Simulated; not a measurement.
# Phonons of Sc₃InC

Sc₃InC in the cubic space group Pm3̄m, a = 4.502 Å. The phonons were computed with PBEsol from force constants that density-functional perturbation theory gave on 4 × 4 × 4 wavevectors (a plane-wave cutoff of 420 eV and 8 × 8 × 8 k-points), at the computed lattice constants. The density of states is smoothed a little.

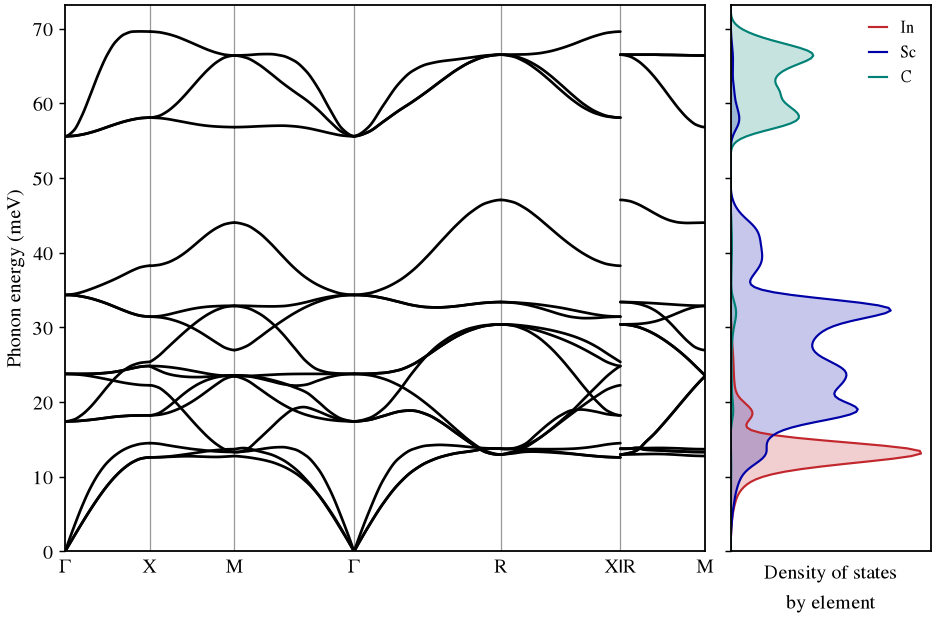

## Questions

1. Which of the acoustic branches coincide along a line from Γ?
2. What do the slopes of the acoustic branches at Γ tell?
3. What is the highest frequency on the path, in meV and in cm⁻¹?
4. How many atoms does the primitive cell hold, judging by the number of branches?

## Answers

1. Along Γ–X, for example, the two lowest branches coincide: they are the transverse acoustic pair, which reaches 12.6 meV at X.
2. The slopes of the acoustic branches next to Γ give speeds of sound towards X of 4.2 km/s for the two transverse waves and 6.9 km/s for the longitudinal one.
3. 69.6 meV, which is 562 cm⁻¹.
4. Five: there are 15 branches, three for each atom.

Under the gap Sc carries about 75 % of the kinetic energy, over it C carries about 95 %.

The run says nothing on whether this crystal structure is the stable one.

Run time: 22 min on 4 threads of Arm Neoverse V1, shared host (DFPT phonons, PBEsol, Sc3InC, 5 atoms, k-mesh 8×8×8, cutoff 420 eV, q-mesh 4×4×4).
